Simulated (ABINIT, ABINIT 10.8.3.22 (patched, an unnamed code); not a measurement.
# NaCl (Fm-3m): G0W0 on several meshes in ABINIT

How does the mesh move the gap of NaCl (Fm-3m)?

Main program and level: ABINIT 10.8.3.22 (patched build); PBE and many-body steps on it, plane waves.

The database entry behind the starting cell differs from later determinations by our own check (an axis about 0.4 % short against later determinations), so it need not match the best structure at ambient conditions.

### 1. Set-up

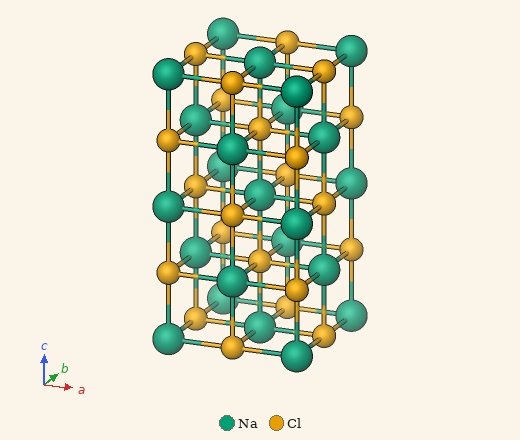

The cell as given, from a free direction (sodium teal, chlorine orange). 1×1×2 cells are drawn. This picture shows the conventional cell, with its axes. Some periodic images of atoms are drawn too.

Coordinates:

```cif
data_structure
_symmetry_space_group_name_H-M 'P 1'
_symmetry_Int_Tables_number 1
_cell_length_a 3.9739
_cell_length_b 3.9739
_cell_length_c 3.9739
_cell_angle_alpha 60.000
_cell_angle_beta 60.000
_cell_angle_gamma 60.000
_cell_volume 44.38
loop_
_atom_site_label
_atom_site_type_symbol
_atom_site_fract_x
_atom_site_fract_y
_atom_site_fract_z
_atom_site_occupancy
Na1 Na 0.00000 0.00000 0.00000 1
Cl2 Cl 0.50000 0.50000 0.50000 1
```

The cell and positions come from the Crystallography Open Database and are kept as given unless a step says otherwise.

### 2. Empty states on the mesh, 4×4×4 mesh, 88 bands

This step: ABINIT 10.8.3.22 (patched build); DFT, PBE, plane waves, norm-conserving pseudopotentials.

The sums over transitions need many empty states on a uniform mesh; this step solves for them.

run.abi

```
acell 3*1.0 Angstrom
rprim 
  0.000000000000 2.810000000000 2.810000000000
  2.810000000000 0.000000000000 2.810000000000
  2.810000000000 2.810000000000 0.000000000000
ntypat 2
znucl 11 17
natom 2
typat 1 2
xred 
  0.000000000000 0.000000000000 0.000000000000
  0.500000000000 0.500000000000 0.500000000000
pp_dirpath "pseudos"
pseudos "Na.upf, Cl.upf"
ecut 38
ngkpt 4 4 4
nshiftk 1
shiftk 0 0 0
kptopt 1
chksymbreak 0
iscf -2
irdden 1
istwfk *1
nband 88
nbdbuf 8
tolwfr 1e-09
nstep 60
prtvol 0
indata_prefix "in"
outdata_prefix "out"
tmpdata_prefix "tmp"
```

The run is started by

```bash
$ abinit run.abi > log
```

Numbers of over 12 decimals in the logs are rounded to 6 here.

What it wrote:

```text
.Version 10.8.3.22 of ABINIT. v10.8.2 released Aug 2026.

 Symmetries : space group Fm -3 m (#225); Bravais cF (face-center cubic)
[... echo of the input left out ...]
== DATASET  1 ==================================================================
-   mpi_nproc: 1, omp_nthreads: -1 (-1 if OMP is not activated)

--- !DatasetInfo
iteration_state: {dtset: 1, }
dimensions: {natom: 2, nkpt: 8, mband: 88, nsppol: 1, nspinor: 1, nspden: 1, mpw: 3383, }
cutoff_energies: {ecut:  38.0, pawecutdg:  -1.0, }
[...]
2.80427    2.88683    2.90839    2.90839    2.90839    2.91871    2.91871    2.91871
   3.02479    3.02479    3.02479    3.04581    3.10904    3.10905    3.18257    3.18592
 prteigrs : prtvol=0 or 1, do not print more k-points.

== END DATASET(S) ==============================================================
================================================================================

 -outvars: echo values of variables after computation  --------
            nband          88
             nkpt           8
          spgroup         225
 [... the other variables as echoed above ...]

 Calculation completed.
```

It took 47 s on 1 MPI rank of Intel Xeon Platinum 8375C at 2.90GHz (Ice Lake), shared host; peak memory 0.1 GiB.

This step gave:

* gap: 5.150 eV
* k of the valence top: 0, 0, 0
* k of the conduction bottom: 0, 0, 0
* least direct gap: 5.150 eV
* k points computed: 8
* lowest point of the top converged band, above the valence top: 76.1511 eV

On this mesh the gap is 5.150 eV.

The density comes from a self-consistent run that is not shown.

### 3. Screening, 4×4×4 mesh, 37 bands, screening to 114.3 eV

The RPA dielectric matrix is built and inverted for each q.

This step: RPA screening on PBE, plane waves, norm-conserving pseudopotentials.

run.abi: that of step 2 with these lines changed.

```diff
@@ -20,10 +20,11 @@
 chksymbreak 0
-iscf -2
-irdden 1
 istwfk *1
-nband 88
-nbdbuf 8
-tolwfr 1e-09
-nstep 60
-prtvol 0
+occopt 1
+irdwfk 1
+optdriver 3
+nband 37
+ecuteps 4.2
+inclvkb 2
+awtr 1
+symchi 1
 indata_prefix "in"
```

The run is started by

```bash
$ abinit run.abi > log
```

What it wrote:

```text
.Version 10.8.3.22 of ABINIT. v10.8.2 released Aug 2026.

 Symmetries : space group Fm -3 m (#225); Bravais cF (face-center cubic)
[... echo of the input left out ...]
== DATASET  1 ==================================================================
-   mpi_nproc: 1, omp_nthreads: -1 (-1 if OMP is not activated)

--- !DatasetInfo
iteration_state: {dtset: 1, }
dimensions: {natom: 2, nkpt: 8, mband: 37, nsppol: 1, nspinor: 1, nspden: 1, mpw: 3383, }
cutoff_energies: {ecut:  38.0, pawecutdg:  -1.0, }
electrons: {nelect:   1.60000000E+01, charge:   0.00000000E+00, occopt:   1.00000000E+00, tsmear:   1.00000000E-02, }

 SCREENING: Calculation of the susceptibility and dielectric matrices

 Based on a program developped by R.W. Godby, V. Olevano, G. Onida, and L. Reining.
 Incorporated in ABINIT by V. Olevano, G.-M. Rignanese, and M. Torrent.
.Using double precision arithmetic ; gwpc =  8

[... cell and pseudopotentials left out ...]
--------------------------------------------------------------------------------

 ==== K-mesh for the wavefunctions ====
 Number of points in the irreducible wedge :     8
[... list of points left out ...]
 Together with 48 symmetry operations and time-reversal symmetry
 yields    64 points in the full Brillouin Zone.

 ==== Q-mesh for the screening function ====
 Number of points in the irreducible wedge :     8
[... list of points left out ...]
 Together with 48 symmetry operations and time-reversal symmetry
 yields    64 points in the full Brillouin Zone.

 setmesh: FFT mesh size selected  =    27x   27x   27
          total number of points  =        19683

 vcoul_init : cutoff-mode = AUXILIARY_FUNCTION
 q-points for optical limit:   1
     1)      0.000010    0.000020    0.000030

- screening: taking advantage of time-reversal symmetry
- Maximum band index for partially occupied states nbvw = 8
- Remaining bands to be divided among processors   nbcw = 29
- Number of bands treated by each node ~29

 Number of electrons calculated from density =   16.0000; Expected =   16.0000
 average of density, n =  0.053429
 r_s =    1.6471
 omega_plasma =   22.2968 [eV]

 calculating chi0 at frequencies [eV] :
  1    0.000000E+00    0.000000E+00
  2    0.000000E+00    2.229681E+01

--------------------------------------------------------------------------------
  q-point number  1        q = ( 0.000000, 0.000000, 0.000000) [r.l.u.]
--------------------------------------------------------------------------------
[... chi0 elements left out ...]
 For q-point:  0.000010 0.000020 0.000030
  dielectric constant =   2.3604
  dielectric constant without local fields =   2.7744

  Average fulfillment of the sum rule on Im[epsilon] for q-point    1 :     35.73  [%]
[... wings left out ...]
  q-point number  2        q = ( 0.250000, 0.000000, 0.000000) [r.l.u.]
--------------------------------------------------------------------------------
[... chi0 elements left out ...]
  Average fulfillment of the sum rule on Im[epsilon] for q-point    2 :     49.23  [%]

 [... 6 further q-points ...]
```

Elapsed: 11 s, on 1 MPI rank; peak memory 0.19 GiB.

Numbers from this step:

| Quantity | Value |
| --- | --- |
| ε∞ with local fields, on this mesh, along the program's q direction | 2.360 |
| the same without local fields | 2.774 |
| plasma frequency | 22.30 eV |
| plane waves in the screening matrix | 113 |

Local fields lower ε∞ by 15 %. On a Γ-centred mesh this coarse the value itself is usually too large, while a short band sum pulls it down.

### 4. 4×4×4

The self-energy is evaluated for the states that the input lists, and the levels follow from it, in one-shot runs by the linearised quasiparticle equation.

This step: G0W0 on PBE, plane waves, norm-conserving pseudopotentials.

run.abi: that of step 3 with these lines changed.

```diff
@@ -23,8 +23,15 @@
 irdwfk 1
-optdriver 3
+optdriver 4
 nband 37
+gwcalctyp 0
+ecutsigx 38
+symsigma 1
+nkptgw 1
+kptgw 
+  0.0000000000 0.0000000000 0.0000000000
+bdgw 
+  6 12
 ecuteps 4.2
-inclvkb 2
-awtr 1
-symchi 1
+irdscr 1
+ppmodel 1
 indata_prefix "in"
```

The run is started by

```bash
$ abinit run.abi > log
```

What it wrote:

```text
.Version 10.8.3.22 of ABINIT. v10.8.2 released Aug 2026.

 Symmetries : space group Fm -3 m (#225); Bravais cF (face-center cubic)
[... echo of the input left out ...]
== DATASET  1 ==================================================================
-   mpi_nproc: 1, omp_nthreads: -1 (-1 if OMP is not activated)

--- !DatasetInfo
iteration_state: {dtset: 1, }
dimensions: {natom: 2, nkpt: 8, mband: 37, nsppol: 1, nspinor: 1, nspden: 1, mpw: 3383, }
cutoff_energies: {ecut:  38.0, pawecutdg:  -1.0, }
electrons: {nelect:   1.60000000E+01, charge:   0.00000000E+00, occopt:   1.00000000E+00, tsmear:   1.00000000E-02, }

 SIGMA: Calculation of the GW corrections

 Based on a program developped by R.W. Godby, V. Olevano, G. Onida, and L. Reining.
 Incorporated in ABINIT by V. Olevano, G.-M. Rignanese, and M. Torrent.
.Using double precision arithmetic ; gwpc =  8

[... cell and pseudopotentials left out ...]
--------------------------------------------------------------------------------

 ==== K-mesh for the wavefunctions ====
 Number of points in the irreducible wedge :     8
[... list of points left out ...]
 Together with 48 symmetry operations and time-reversal symmetry
 yields    64 points in the full Brillouin Zone.

 ==== Q-mesh for screening function ====
 Number of points in the irreducible wedge :     8
[... list of points left out ...]
 Together with 48 symmetry operations and time-reversal symmetry
 yields    64 points in the full Brillouin Zone.

 vcoul_init : cutoff-mode = AUXILIARY_FUNCTION
 q-points for optical limit:   1
     1)      0.000010    0.000020    0.000030
 setmesh: FFT mesh size selected  =    45x   45x   45
          total number of points  =        91125

 Number of electrons calculated from density =   16.0000; Expected =   16.0000
 average of density, n =  0.053429
 r_s =    1.6471
 omega_plasma =   22.2968 [eV]

 === KS Band Gaps ===
  >>>> For spin  1
   Minimum direct gap =   5.1497 [eV], located at k-point      :   0.0000  0.0000  0.0000
   Fundamental gap    =   5.1497 [eV], Top of valence bands at :   0.0000  0.0000  0.0000
                                       Bottom of conduction at :   0.0000  0.0000  0.0000
 SIGMA fundamental parameters:
 PLASMON POLE MODEL  1
 number of plane-waves for SigmaX                 3383
 number of plane-waves for SigmaC and W            113
 number of plane-waves for wavefunctions          3383
 number of bands                                    37
 number of independent spin polarizations            1
 number of spinorial components                      1
 number of k-points in IBZ                           8
 number of q-points in IBZ                           8
 number of symmetry operations                      48
 number of k-points in BZ                           64
 number of q-points in BZ                           64
 number of frequencies for dSigma/dE                 9
 frequency step for dSigma/dE [eV]                0.25
 number of omega for Sigma on real axis              0
 max omega for Sigma on real axis  [eV]           0.00
 zcut for avoiding poles [eV]                     0.10

 EPSILON^-1 parameters (SCR file):
 dimension of the eps^-1 matrix on file            113
 dimension of the eps^-1 matrix used               113
 number of plane-waves for wavefunctions          3383
 number of bands                                    37
 number of q-points in IBZ                           8
 number of frequencies                               2
 number of real frequencies                          1
 number of imag frequencies                          1

 matrix elements of self-energy operator (all in [eV])

 Perturbative Calculation

--- !SelfEnergy_ee
iteration_state: {dtset: 1, }
kpoint     : [   0.000,    0.000,    0.000, ]
spin       : 1
KS_gap     :    5.150
QP_gap     :    7.917
Delta_QP_KS:    2.767
data: !SigmaeeData |
     Band     E0 <VxcDFT>   SigX SigC(E0)      Z dSigC/dE  Sig(E)    E-E0       E
        6  -0.539 -14.493 -18.927   2.387   0.816  -0.226 -16.163  -1.669  -2.208
        7  -0.539 -14.493 -18.927   2.387   0.816  -0.226 -16.163  -1.669  -2.208
        8  -0.539 -14.493 -18.927   2.387   0.816  -0.226 -16.163  -1.669  -2.208
        9   4.611  -8.178  -4.163  -2.748   0.867  -0.154  -7.080   1.098   5.709
       10  10.523  -8.376  -3.599  -2.834   0.860  -0.163  -6.706   1.671  12.194
       11  10.523  -8.376  -3.599  -2.834   0.860  -0.163  -6.706   1.671  12.194
       12  10.523  -8.376  -3.599  -2.834   0.860  -0.163  -6.706   1.671  12.194

== END DATASET(S) ==============================================================
================================================================================

 -outvars: echo values of variables after computation  --------
           etotal      0.0000000000E+00
            nband          37
             nkpt           8
          spgroup         225
 [... the other variables as echoed above ...]

 Calculation completed.
```

It took 3.9 s on 1 MPI rank; peak memory 0.23 GiB.

Numbers from this step:

```yaml
g0w0_gap_on_the_points_computed: 7.917 eV
starting_gap_on_the_mesh: 5.150 eV
k_of_the_valence_top: 0, 0, 0
k_of_the_conduction_bottom: 0, 0, 0
z_at_the_valence_top: 0.816
z_at_the_conduction_bottom: 0.867
least_direct_g0w0_gap_on_the_computed_points: 7.917 eV
```

The gap on the mesh goes from 5.15 eV to 7.92 eV, a correction of +2.77 eV.

### 5. Empty states on the mesh, 2×2×2 mesh, 41 bands

This step: DFT, PBE, plane waves, norm-conserving pseudopotentials.

run.abi: that of step 4 with these lines changed.

```diff
@@ -15,3 +15,3 @@
 ecut 38
-ngkpt 4 4 4
+ngkpt 2 2 2
 nshiftk 1
@@ -20,18 +20,10 @@
 chksymbreak 0
+iscf -2
+irdden 1
 istwfk *1
-occopt 1
-irdwfk 1
-optdriver 4
-nband 37
-gwcalctyp 0
-ecutsigx 38
-symsigma 1
-nkptgw 1
-kptgw 
-  0.0000000000 0.0000000000 0.0000000000
-bdgw 
-  6 12
-ecuteps 4.2
-irdscr 1
-ppmodel 1
+nband 41
+nbdbuf 4
+tolwfr 1e-09
+nstep 60
+prtvol 0
 indata_prefix "in"
```

The run is started by

```bash
$ abinit run.abi > log
```

What it wrote:

```text
.Version 10.8.3.22 of ABINIT. v10.8.2 released Aug 2026.

 Symmetries : space group Fm -3 m (#225); Bravais cF (face-center cubic)
[... echo of the input left out ...]
== DATASET  1 ==================================================================
-   mpi_nproc: 1, omp_nthreads: -1 (-1 if OMP is not activated)

--- !DatasetInfo
iteration_state: {dtset: 1, }
dimensions: {natom: 2, nkpt: 3, mband: 41, nsppol: 1, nspinor: 1, nspden: 1, mpw: 3383, }
cutoff_energies: {ecut:  38.0, pawecutdg:  -1.0, }
[...]
0.99486    1.06047    1.06047    1.24826    1.24826    1.24826    1.32802    1.32802
   1.36139    1.45455    1.45455    1.45455    1.63934    1.63934    1.63934    1.71799
   1.71800
 prteigrs : prtvol=0 or 1, do not print more k-points.

== END DATASET(S) ==============================================================
================================================================================

 -outvars: echo values of variables after computation  --------
            nband          41
             nkpt           3
          spgroup         225
 [... the other variables as echoed above ...]

 Calculation completed.
```

Wall time 7.7 s (1 MPI rank); peak memory 0.07 GiB.

Numbers from this step:

```
gap                                                           : 5.150 eV
k of the valence top                                          : 0, 0, 0
k of the conduction bottom                                    : 0, 0, 0
least direct gap                                              : 5.150 eV
k points computed                                             : 3
lowest point of the top converged band, above the valence top : 39.41 eV
```

On this mesh the gap is 5.150 eV.

(Continued in part 2 of 2.)

[Paths, hosts, dates, memory and timing lines, banners, echoed tables and standing remarks are left out of the program output.]

[Logs are printed without paths, hosts, clocks, repeated set-up lines and the standing remarks that a program may print on its own settings, such as how far it seeks lower states.]

[Runs of the session that timed out or met a known fault of the program may be left out.]

[Hosts, paths, dates, database ids (printed as entryN), source tags and the programs' standing remarks are cut or masked in the printed files.]

[G0W0 gaps are taken among the corrected bands and points alone; a level outside them can change the order at an edge.]

[Where the unnamed code stands beside ABINIT at settings called matched, ABINIT's density can come from a denser mesh and the files from another edition; pairs whose starting gaps differed by over 0.03 eV were left out, so agreement reads better than it is.]
